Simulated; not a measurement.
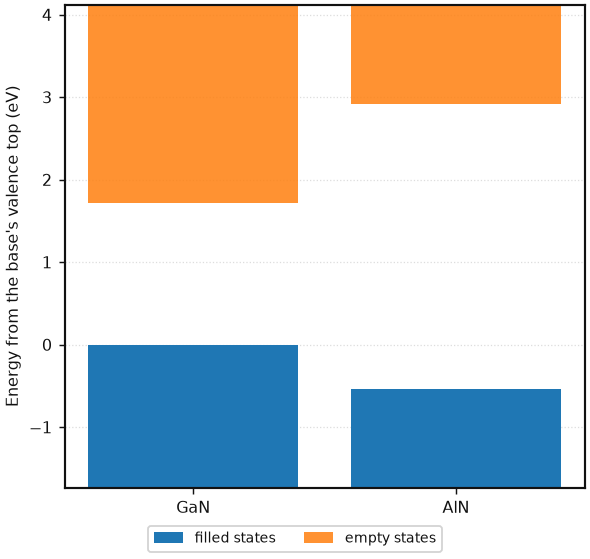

Band line-up at the interface of GaN(100) with a film of AlN(100) strained to its plane (in-plane strains 2.8 and 4.5 %); bulk band edges are aligned through the mean electrostatic potential of the relaxed stack. Computed with an electronic-structure code: DFT PBE, scalar-relativistic, plane waves, PAW.

What are the offsets and the type of line-up?

Going from GaN to AlN, the valence top moves by −0.54 eV and the conduction bottom by 1.21 eV. The line-up is type I (straddling): both edges of GaN lie inside the gap of AlN, so electrons and holes both collect in GaN.

What are the two gaps?

The gap of GaN is 1.71 eV and that of the strained AlN 3.45 eV.

Semilocal gaps are too small, which bears most on the conduction side.
